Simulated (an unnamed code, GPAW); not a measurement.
# Polarisability and absorbance of two-dimensional Te2Pd (model structure)

Aim: how much light one layer of Te2Pd (model structure) absorbs, and at which energies. The cell was made here by substitution or stacking, whether or not such a phase is known. The cell is first relaxed with the unnamed code.

Main program and level: GPAW 26.7.0; DFT, LDA, plane-wave PAW (GPAW data sets), scalar-relativistic, RPA, optical limit.

## 1. Set-up

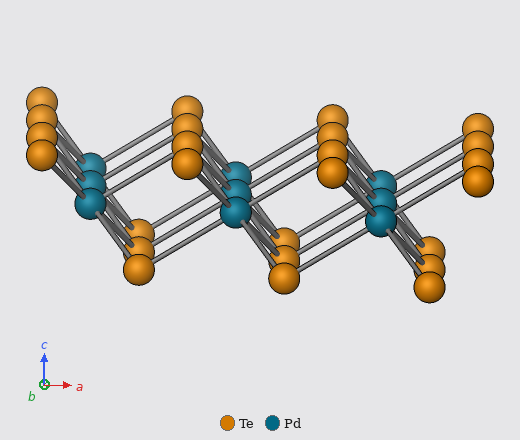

The cell as given, nearly edge on (tellurium orange, palladium blue). 3×3×1 cells are drawn. Bonds to atoms that aren't drawn are left out. Some periodic images of atoms are drawn too.

The cell holds 3 atoms: 2 Te and 1 Pd. Its edges and angles: a = 3.991 Å, b = 3.991 Å, c = 29.276 Å, α = 90.0°, β = 90.0°, γ = 120.0°. All Ni replaced by Pd in a single layer of NiTe2. Vacuum lies along c. The height across the vacuum is the one that the program set for its solve, not the one typed.

## 2. Relaxation

Spectra hang on bond lengths, so the cell is first brought to its minimum.

This step: DFT, LDA, plane-wave PAW, default files, scalar-relativistic, relaxation (unnamed code).

input.yaml

```yaml
crystal:
  lattice:
    - [3.9913087489, 2.9e-09, 0.0]
    - [-1.995654377, 3.4565747695, 0.0]
    - [0.0, 0.0, 18.6485]
  atoms:
    - { symbol: Te, position: [0.0, 0.0, 0.57340769] }
    - { symbol: Te, position: [0.6666666667, 0.3333333333, 0.42659231] }
    - { symbol: Pd, position: [0.3333333333, 0.6666666667, 0.5] }
  periodic: [true, true, false]
kpoints:
  mp_grid: { grid: [7, 7, 1] }
scf:
  occupations: { method: fermi_dirac, width: 0.05 }
hamiltonian:
  xc: lda
output:
  forces: true
  stress: true
relax:
  f_tol: 0.02
  max_steps: 50
  cell: {}
```

Run with:

```
$ dft run input.yaml --threads 1 --pin off --max-ram 4096MiB --backend cpu --events-out ev --progress --plain --runs-dir out
```

Numbers of over 12 decimals in the logs are rounded to 6 here.

Log:

```text
Warning: crystal.periodic: the lattice vector that does not repeat stood 0.000° off the slab's normal, 18.648 Å along it as the deck builds it. The run solves the slab on a vector along the normal, 29.276 Å long, with every atom where it was (on the deck's vector they left 15.91 Å outside them, and the widest stretch free of ions among them is 1.37 Å). A fractional position that the run reports is one of the run's ce [...]
crystal.periodic: the lattice vector that does not repeat stood 0.000° off the slab's normal, 18.648 Å along it as the deck builds it. The run solves the slab on a vector along the normal, 29.276 Å long, with every atom where it was (on the deck's vector they left 15.91 Å outside them, and the widest stretch free of ions among them is 1.37 Å). A fractional position that the run reports is one of the run's cell, which [...]
Engine: dft, aarch64-unknown-linux-gnu
Pseudopotentials: kind: paw
Pseudopotential: Te, paw, valence charge 16, recommended cutoff 420 eV (normal), Te.paw
Pseudopotential: Pd, paw, valence charge 18, recommended cutoff 420 eV (normal), Pd.paw
Functional definition: SPW92
  exchange = slater_x
  correlation = pw_c
Crystal: 3 atoms, lattice volume = 403.896 Å³
Basis set: ecut = 420 eV, 7981 PW (Γ)
Bands: 30, of which v1, the nominal top of the filled ones, is band 25 counted from 1 (24 counted from 0)
Symmetry: 12 space group operations
Space group: P-3m1 (ITA 164), of the structure as read, at distance tolerance 7.4e-5 Å
k-points: 8 of 49
Non-local potential: Te, projectors of the file, l = 0: 2, l = 1: 2, l = 2: 2, l = 3: 2
Non-local potential: Pd, projectors of the file, l = 0: 2, l = 1: 2, l = 2: 2, l = 3: 1
PAW form: soft (Blöchl's): semilocal exchange-correlation on the pseudo side does not see the compensation charge
PAW frozen core: Te, regenerated for the run's functional, and the local potential with it (the file was generated under x = pbe(κ = 0.804, μ = 0.219515), c = pbe(β = 0.066725))
PAW frozen core: Pd, regenerated for the run's functional, and the local potential with it (the file was generated under x = pbe(κ = 0.804, μ = 0.219515), c = pbe(β = 0.066725))
PAW one-centre angular grid: Te, 590 points (default); XC on 64 Gauss nodes
PAW one-centre angular grid: Pd, 590 points (default); XC on 64 Gauss nodes
Initial density: superposition of atomic densities (neutral atoms: chi_scale 0, normalization atom), corrected by the library's trained network
Initial wavefunctions: pseudopotential atomic-orbital guess
Functional: x = slater, c = lda
SCF iter   1: F=—  HF=-20499.520016 eV  |F-HF|=—  |Δ(HF+E_count)|=         —  Δρ=4.38e-3  dr2=8.84e-2  ethr=1.77e-3  ⟨swp⟩=15.9  Hψ=1759  notcnv=0
preconditioner: auto → Resta (q_TF=auto, 1.926 Å⁻¹)  ε∞=2.1  [insulator: Δε(μ)=0.419 eV  Ē_g=8.192 eV  σ=0.050 eV  W_gap=0.96  n_scr=46 (ndim 8)  ℏωp=8.7 eV  f_vac=0.770  D(μ)=0.09/eV (n_scr^D=0)  ε∞_Penn≈2.1  vacuum switching on, ρ_ref=4.9e-3 e/Å³]
SCF iter   2: F=—  HF=-20499.523362 eV  |F-HF|=—  |Δ(HF+E_count)|=   3.35e-3  Δρ=4.74e-3  dr2=1.45e-1  ethr=1.77e-4  ⟨swp⟩=4.0  Hψ=668  notcnv=0  defer=1
preconditioner: auto → LDOS  [insulator: Δε(μ)=0.307 eV  Ē_g=8.304 eV  σ=0.050 eV  W_gap=0.90  n_scr=46 (ndim 8)  ℏωp=8.7 eV  f_vac=0.769  D(μ)=0.26/eV (n_scr^D=2)  ε∞_Penn≈2.1  β→1.0]
SCF iter   3: F=—  HF=-20499.501670 eV  |F-HF|=—  |Δ(HF+E_count)|=   2.17e-2  Δρ=4.82e-4  dr2=1.92e-3  ethr=1.77e-4  ⟨swp⟩=3.5  Hψ=477  notcnv=0  defer=1
SCF iter   4: F=—  HF=-20499.501353 eV  |F-HF|=—  |Δ(HF+E_count)|=   3.17e-4  Δρ=2.07e-4  dr2=4.41e-4  ethr=3.83e-6  ⟨swp⟩=3.1  Hψ=577  notcnv=0  defer=1
SCF iter   5: F=—  HF=-20499.501228 eV  |F-HF|=—  |Δ(HF+E_count)|=   1.25e-4  Δρ=4.41e-5  dr2=1.48e-5  ethr=8.82e-7  ⟨swp⟩=3.0  Hψ=444  notcnv=0  defer=1
SCF iter   6: F=—  HF=-20499.501199 eV  |F-HF|=—  |Δ(HF+E_count)|=   2.93e-5  Δρ=1.57e-5  dr2=1.20e-6  ethr=2.97e-8  ⟨swp⟩=2.8  Hψ=463  notcnv=0  defer=1
SCF iter   7: F=-20499.501199 eV  HF=-20499.501199 eV  |F-HF|=2.10e-8  |Δ(HF+E_count)|=   2.51e-7  Δρ=2.11e-6  dr2=1.41e-8  ethr=2.00e-10  ⟨swp⟩=5.8  Hψ=1332  notcnv=0
SCF 1 converged in 7 iterations: F = -20499.501199 eV  dr2 = 1.41e-8
  greatest PAW one-centre occupation: 0.999 electrons in one spin orbital (limit 2), on the Te atom at site 1 (counted from 0), in its partial waves of l = 2
relax step   1: F+E_penalty+E_count = -20499.50119941 eV  Δ(F+E_penalty+E_count) = +0.000e0 eV  max|allowed force component| = 4.096e-1 eV/Å  Δτ_max = 0.0000 Å  P = -2.143 N/m  Ω = 403.896 Å³  fix = [c, alpha, beta]  reactions: c +0.000 N/m  (7 SCF iters, dr2 threshold 1.00e-7 eV, accepted)
Crystal: 3 atoms, lattice volume = 394.654 Å³
Basis set: ecut = 420 eV, 7789 PW (Γ)
Initial density: handed on by an earlier stage of this run
Initial wavefunctions: those handed on with the density
iter 1 solved again at ethr=5.45e-5 eV; its pass at ethr=3.10e-3 eV (dr2=2.73e-2 eV) is discarded
SCF iter   1: F=—  HF=-20499.404330 eV  |F-HF|=—  |Δ(HF+E_count)|=         —  Δρ=2.91e-3  dr2=2.72e-2  ethr=5.45e-5  ⟨swp⟩=3.0  Hψ=1720  notcnv=0
preconditioner: auto → Resta (q_TF=auto, 1.934 Å⁻¹)  ε∞=2.0  [insulator: Δε(μ)=0.621 eV  Ē_g=8.695 eV  σ=0.050 eV  W_gap=1.00  n_scr=48 (ndim 8)  ℏωp=8.8 eV  f_vac=0.777  D(μ)=0.03/eV (n_scr^D=0)  ε∞_Penn≈2.0  vacuum switching on, ρ_ref=5.5e-3 e/Å³]
SCF iter   2: F=—  HF=-20499.401624 eV  |F-HF|=—  |Δ(HF+E_count)|=   2.71e-3  Δρ=2.28e-3  dr2=2.08e-2  ethr=5.44e-5  ⟨swp⟩=3.9  Hψ=559  notcnv=0
SCF iter   3: F=—  HF=-20499.398927 eV  |F-HF|=—  |Δ(HF+E_count)|=   2.70e-3  Δρ=1.16e-3  dr2=4.04e-3  ethr=4.17e-5  ⟨swp⟩=3.1  Hψ=415  notcnv=0
SCF iter   4: F=—  HF=-20499.398259 eV  |F-HF|=—  |Δ(HF+E_count)|=   6.68e-4  Δρ=3.80e-4  dr2=3.34e-4  ethr=8.08e-6  ⟨swp⟩=2.8  Hψ=408  notcnv=0
SCF iter   5: F=—  HF=-20499.398196 eV  |F-HF|=—  |Δ(HF+E_count)|=   6.26e-5  Δρ=9.33e-5  dr2=2.82e-5  ethr=6.67e-7  ⟨swp⟩=3.1  Hψ=455  notcnv=0
SCF iter   6: F=—  HF=-20499.398169 eV  |F-HF|=—  |Δ(HF+E_count)|=   2.73e-5  Δρ=1.16e-5  dr2=6.78e-7  ethr=5.64e-8  ⟨swp⟩=2.9  Hψ=488  notcnv=0
SCF iter   7: F=-20499.398169 eV  HF=-20499.398169 eV  |F-HF|=9.02e-10  |Δ(HF+E_count)|=   1.11e-7  Δρ=2.78e-6  dr2=5.12e-8  ethr=6.00e-10  ⟨swp⟩=7.4  Hψ=1091  notcnv=0
SCF 2 converged in 7 iterations: F = -20499.398169 eV  dr2 = 5.12e-8
relax step   2: F+E_penalty+E_count = -20499.39816926 eV  Δ(F+E_penalty+E_count) = +1.030e-1 eV  max|allowed force component| = 1.240e0 eV/Å  Δτ_max = 0.1317 Å  P = +3.246 N/m  Ω = 394.654 Å³  energy of the carried Pulay correction = +4.425e-4 eV  fix = [c, alpha, beta]  (7 SCF iters, dr2 threshold 3.00e-7 eV, rejected (line search))
Crystal: 3 atoms, lattice volume = 395.420 Å³
Basis set: ecut = 420 eV, 7813 PW (Γ)
iter 1 solved again at ethr=1.95e-5 eV; its pass at ethr=3.10e-3 eV (dr2=9.74e-3 eV) is discarded
SCF iter   1: F=—  HF=-20499.536329 eV  |F-HF|=—  |Δ(HF+E_count)|=         —  Δρ=2.50e-3  dr2=1.18e-2  ethr=1.95e-5  ⟨swp⟩=3.5  Hψ=1611  notcnv=0
preconditioner: auto → LDOS  [insulator: Δε(μ)=0.340 eV  Ē_g=8.401 eV  σ=0.050 eV  W_gap=0.92  n_scr=48 (ndim 8)  ℏωp=8.8 eV  f_vac=0.768  D(μ)=0.18/eV (n_scr^D=2)  ε∞_Penn≈2.1  β→1.0]
SCF iter   2: F=—  HF=-20499.535549 eV  |F-HF|=—  |Δ(HF+E_count)|=   7.80e-4  Δρ=1.00e-3  dr2=8.52e-3  ethr=1.95e-5  ⟨swp⟩=3.1  Hψ=592  notcnv=0
SCF iter   3: F=—  HF=-20499.533488 eV  |F-HF|=—  |Δ(HF+E_count)|=   2.06e-3  Δρ=3.80e-4  dr2=1.56e-3  ethr=1.70e-5  ⟨swp⟩=3.0  Hψ=521  notcnv=0
SCF iter   4: F=—  HF=-20499.533169 eV  |F-HF|=—  |Δ(HF+E_count)|=   3.19e-4  Δρ=8.35e-5  dr2=5.25e-5  ethr=3.11e-6  ⟨swp⟩=3.8  Hψ=513  notcnv=0
SCF iter   5: F=—  HF=-20499.533167 eV  |F-HF|=—  |Δ(HF+E_count)|=   1.44e-6  Δρ=1.69e-5  dr2=2.61e-6  ethr=1.05e-7  ⟨swp⟩=3.1  Hψ=467  notcnv=0
SCF iter   6: F=—  HF=-20499.533135 eV  |F-HF|=—  |Δ(HF+E_count)|=   3.22e-5  Δρ=4.18e-6  dr2=9.58e-8  ethr=5.23e-9  ⟨swp⟩=3.6  Hψ=515  notcnv=0
SCF iter   7: F=—  HF=-20499.533135 eV  |F-HF|=—  |Δ(HF+E_count)|=   2.38e-9  Δρ=1.29e-6  dr2=3.72e-9  ethr=1.92e-10  ⟨swp⟩=3.8  Hψ=570  notcnv=0
SCF iter   8: F=—  HF=-20499.533135 eV  |F-HF|=—  |Δ(HF+E_count)|=   5.16e-9  Δρ=2.76e-7  dr2=2.65e-10  ethr=7.43e-12  ⟨swp⟩=3.2  Hψ=486  notcnv=0
SCF iter   9: F=-20499.533135 eV  HF=-20499.533135 eV  |F-HF|=2.18e-11  |Δ(HF+E_count)|=  2.26e-10  Δρ=5.47e-8  dr2=9.71e-12  ethr=1.00e-12  ⟨swp⟩=8.4  Hψ=1660  notcnv=0
SCF 3 converged in 9 iterations: F = -20499.533135 eV  dr2 = 9.71e-12
relax step   3: F+E_penalty+E_count = -20499.53313506 eV  Δ(F+E_penalty+E_count) = -3.194e-2 eV  max|allowed force component| = 4.031e-2 eV/Å  Δτ_max = 0.0161 Å  P = -0.485 N/m  Ω = 395.420 Å³  energy of the carried Pulay correction = +4.054e-4 eV  fix = [c, alpha, beta]  reactions: c -0.000 N/m  (9 SCF iters, accepted)
[...]
relax step   4: F+E_penalty+E_count = -20499.53517887 eV  Δ(F+E_penalty+E_count) = -2.044e-3 eV  max|allowed force component| = 2.406e-2 eV/Å  Δτ_max = 0.0048 Å  P = +0.004 N/m  Ω = 391.653 Å³  energy of the carried Pulay correction = +5.884e-4 eV  fix = [c, alpha, beta]  reactions: c +0.000 N/m  (5 SCF iters, dr2 threshold 3.00e-7 eV, accepted)
[...]
relax step   5: F+E_penalty+E_count = -20499.53532691 eV  Δ(F+E_penalty+E_count) = -1.480e-4 eV  max|allowed force component| = 5.458e-3 eV/Å  Δτ_max = 0.0041 Å  P = +0.005 N/m  Ω = 390.962 Å³  energy of the carried Pulay correction = +6.221e-4 eV  fix = [c, alpha, beta]  reactions: c +0.000 N/m  (5 SCF iters, dr2 threshold 3.62e-8 eV, accepted)
Initial wavefunctions: pseudopotential atomic-orbital guess (no wavefunctions were taken with the density)
iter 1 solved again at ethr=1.84e-6 eV; its pass at ethr=3.10e-3 eV (dr2=9.22e-4 eV) is discarded
SCF iter   1: F=—  HF=-20499.534708 eV  |F-HF|=—  |Δ(HF+E_count)|=         —  Δρ=1.78e-5  dr2=1.93e-7  ethr=1.84e-6  ⟨swp⟩=6.0  Hψ=2629  notcnv=0
eigensolver tolerance schedule: the retry pair's looser diagonalisation over-reported the residual by 4778.31 of it (diagonalisation noise at an unbounded share of the residual, at the tolerance the schedule requests for it); recorded, not acted on — ethr = c·dr2/N_el stays at c = 1.0e-1
preconditioner: auto → LDOS  [insulator: Δε(μ)=0.269 eV  Ē_g=8.421 eV  σ=0.050 eV  W_gap=0.85  n_scr=48 (ndim 8)  ℏωp=8.8 eV  f_vac=0.768  D(μ)=0.34/eV (n_scr^D=2)  ε∞_Penn≈2.1  β→1.0]
SCF iter   2: F=—  HF=-20499.534677 eV  |F-HF|=—  |Δ(HF+E_count)|=   3.08e-5  Δρ=5.68e-6  dr2=9.43e-8  ethr=3.86e-10  ⟨swp⟩=4.6  Hψ=740  notcnv=0
SCF iter   3: F=—  HF=-20499.534677 eV  |F-HF|=—  |Δ(HF+E_count)|=   6.04e-8  Δρ=1.83e-6  dr2=2.16e-8  ethr=1.89e-10  ⟨swp⟩=3.0  Hψ=479  notcnv=0
SCF iter   4: F=—  HF=-20499.534677 eV  |F-HF|=—  |Δ(HF+E_count)|=   4.92e-9  Δρ=5.32e-7  dr2=1.35e-9  ethr=4.32e-11  ⟨swp⟩=3.5  Hψ=489  notcnv=0
SCF iter   5: F=-20499.534677 eV  HF=-20499.534677 eV  |F-HF|=1.06e-10  |Δ(HF+E_count)|=  3.35e-10  Δρ=6.79e-8  dr2=1.14e-11  ethr=1.00e-12  ⟨swp⟩=8.8  Hψ=1855  notcnv=0
SCF 6 converged in 5 iterations: F = -20499.534677 eV  dr2 = 1.14e-11
relax step   6: F+E_penalty+E_count = -20499.53467726 eV  Δ(F+E_penalty+E_count) = +6.496e-4 eV  max|allowed force component| = 5.512e-3 eV/Å  Δτ_max = 0.0000 Å  P = +0.005 N/m  Ω = 390.962 Å³  fix = [c, alpha, beta]  reactions: c +0.000 N/m  stress off target by 4.69e-3 N/m on what of the cell is left free  SCF on the basis re-selected at this cell (its energy is not comparable with the rows above)  (5 SCF iters)
basis re-selected at this cell: Δ(F+E_penalty+E_count) = +6.496e-4 eV, ΔP = +0.000 N/m vs the last step (what re-selecting the basis moved, of the pressure what is left beyond the Pulay correction that the steps carried, after the strain that the cell walked since its last selection, with what the two solves' SCF thresholds leave and, on support functions, any second-order correction that the steps lacked; it is no m [...]
SCF converged after 5 iterations
Free energy (F): -20499.534677 eV
Harris-Foulkes:  -20499.534677 eV  (|F-HF|=1.06e-10)
Internal energy: -20499.531145 eV  (E = F + TS)
E sigma→0 (E₀):  -20499.532911 eV
Entropy (-TS):   -0.003532 eV (-1.177 meV/atom)
Fermi energy:    -4.637427 eV
--- Per-component energies (eV) ---
  E_band       = -1565.843912
  E_kinetic    = 878.882954
  E_local      = -105380.765066  (includes V_loc(G=0)·N_el)
  E_nonlocal   = -387.630854
  E_hartree    = 52421.493889
  E_xc         = -416.175534
  E_vxc        = -422.118919  (∫ρ·V_xc dr)
  E_paw        = -12642.927394  (= ΣΔE_a)
  E_vpaw       = -1097.199787  (= ΣTr[D̂ρ^β])
  E_aug_tail   = -0.000209  (compensation charges beyond the density's cutoff)
  E_ewald      = 45025.553012
  E_core_change = 2.038056  (= ΣΔE_core)
  E_smearing   = -0.003532  (= −TS)
  E_closure    = 0.000000  (closes the sum)
  Σ components = -20499.534677   (vs F -20499.534677, Δ=0.00e0)
--- Forces (eV/Å), atoms counted from 1 ---
  atom   1  Te    -0.00000000     0.00000000     0.00551188
  atom   2  Te     0.00000000    -0.00000000    -0.00551188
  atom   3  Pd     0.00000000     0.00000000     0.00000000
  max |Σ_I F_I| component: 1.81e-20 eV/Å
--- 2D stress c σ (N/m, compression-positive) ---
        0.004694      -0.000000       0.000000
       -0.000000       0.004694       0.000000
        0.000000       0.000000       0.000000
  P = ½ c Tr σ = 0.0047 N/m
--- Relaxed structure (5 steps of the walk, 4 accepted, 1 SCFs on fresh bases) ---
  F+E_penalty+E_count = -20499.53467726 eV   max|allowed force component| = 5.512e-3 eV/Å   (the final SCF, on the basis selected at the relaxed cell)
  cell:  # Å, volume = 390.9625 Å³
    - [3.926884, 2.8750741767105836e-9, 0]
    - [-1.963442, 3.400781, 0]
    - [0, 0, 29.27577322786]
  atoms:
    - { symbol: Te, position: [0, 0, 0.365010] }
    - { symbol: Te, position: [0.666667, 0.333333, 0.271984] }
    - { symbol: Pd, position: [0.333333, 0.666667, 0.318497] }
```

The job ended after 31 s (1 thread of Arm Neoverse V2, shared host; peak memory 0.49 GiB).

With the open boundary the program solves in a cell lengthened to 29.3 Å along the normal; volumes below are of that cell.

The steps of the relaxation:

```
step  energy less that of the first step (eV)  largest force component (eV/Å)  volume (Å³)
   1                                   0.0000                          0.4096       403.90
   2                                   0.1030                          1.2399       394.65
   3                                  -0.0319                          0.0403       395.42
   4                                  -0.0340                          0.0241       391.65
   5                                  -0.0341                          0.0055       390.96
  6*                                  -0.0335                          0.0055       390.96
```

Relaxation steps marked * repeat the geometry before them on a plane-wave basis chosen anew for their cell, so energy and pressure can jump there. Relaxation step 2 was tried and not accepted.

The run keeps the 12 symmetry operations that it works with, so distortions that break them were not tested.

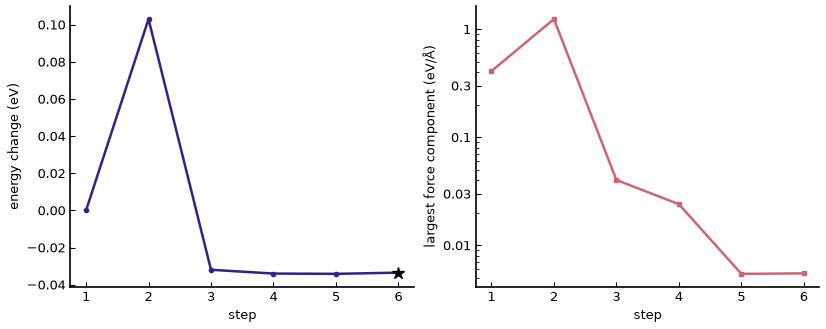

Energy and largest force along the relaxation. Stars mark steps on a basis chosen anew.

```
cell as run  before  after  change
      a (Å)   3.991  3.927  -1.6 %
      b (Å)   3.991  3.927  -1.6 %
```

The relaxed structure:

```xyz
3
Lattice="3.9269 0.0000 0.0000 -1.9634 3.4008 0.0000 0.0000 0.0000 29.2758" Properties=species:S:1:pos:R:3
Te    0.0000    0.0000   10.6859
Te    1.9634    1.1336    7.9626
Pd    0.0000    2.2672    9.3242
```

The relaxation ends with a largest force component of 0.0055 eV/Å.

(Continued in part 2 of 2.)

[Machine, clock and banner lines and Python warnings are left out of the logs.]

[Logs are printed without paths, hosts, clocks, repeated set-up lines and the standing remarks that a program may print on its own settings, such as how far it seeks lower states.]

[Hosts, paths, dates, database ids (printed as entryN), source tags and the programs' standing remarks are cut or masked in the printed files.]
